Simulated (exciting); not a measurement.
```yaml
crystal:
  lattice:
    - [7.58911, 0.00000, 0.00000]
    - [0.00000, 7.58911, 0.00000]
    - [0.00000, 0.00000, 7.58911]
  atoms:
    - { symbol: Sb, position: [0.50000, 0.00000, 0.00000] }
    - { symbol: Sb, position: [0.00000, 0.50000, 0.00000] }
    - { symbol: Sb, position: [0.00000, 0.00000, 0.50000] }
    - { symbol: Sb, position: [0.50000, 0.50000, 0.50000] }
    - { symbol: Sb, position: [0.75000, 0.25000, 0.25000] }
    - { symbol: Sb, position: [0.25000, 0.75000, 0.25000] }
    - { symbol: Sb, position: [0.25000, 0.25000, 0.75000] }
    - { symbol: Sb, position: [0.75000, 0.75000, 0.75000] }
    - { symbol: Sb, position: [0.25000, 0.25000, 0.25000] }
    - { symbol: Sb, position: [0.75000, 0.75000, 0.25000] }
    - { symbol: Sb, position: [0.75000, 0.25000, 0.75000] }
    - { symbol: Sb, position: [0.25000, 0.75000, 0.75000] }
    - { symbol: In, position: [0.00000, 0.00000, 0.00000] }
    - { symbol: In, position: [0.50000, 0.50000, 0.00000] }
    - { symbol: In, position: [0.50000, 0.00000, 0.50000] }
    - { symbol: In, position: [0.00000, 0.50000, 0.50000] }
```

Space group Fm-3m; a structure from a database of computed crystals, not necessarily the ambient phase.

These are results of Kohn-Sham DFT of a periodic cell, PBEsol, all-electron LAPW+lo, shipped species files in exciting sodium, not measurements.

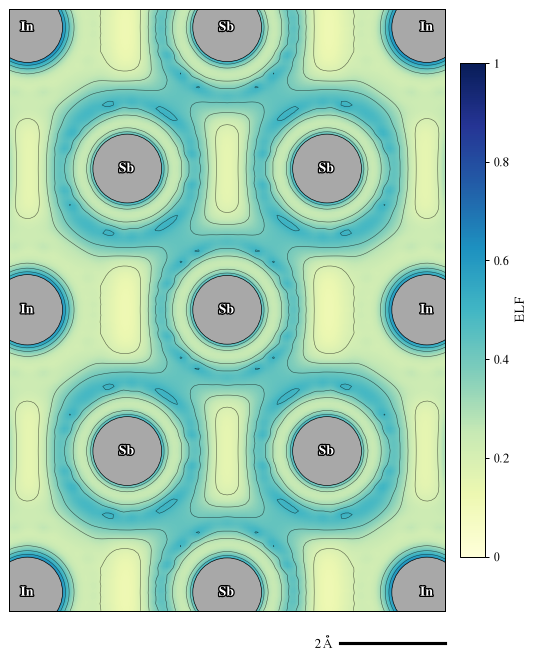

InSb3. Electron localisation function on the (011) plane of the conventional cell. Grey discs cover the atomic cores.

Question: Interpret the plot.

Answer: Atoms in the plane: Sb and In.
In–Sb (3.29 Å): the ELF is about 0.35 at the midpoint; no localised pair shows between them.

Time and hardware: the PBEsol single point behind this (4 atoms in its input) took 9.1 min of wall time on one thread of Arm Neoverse V1. Command: `OMP_NUM_THREADS=1 exciting_smp`. The host was shared with other jobs, which can slow a run.
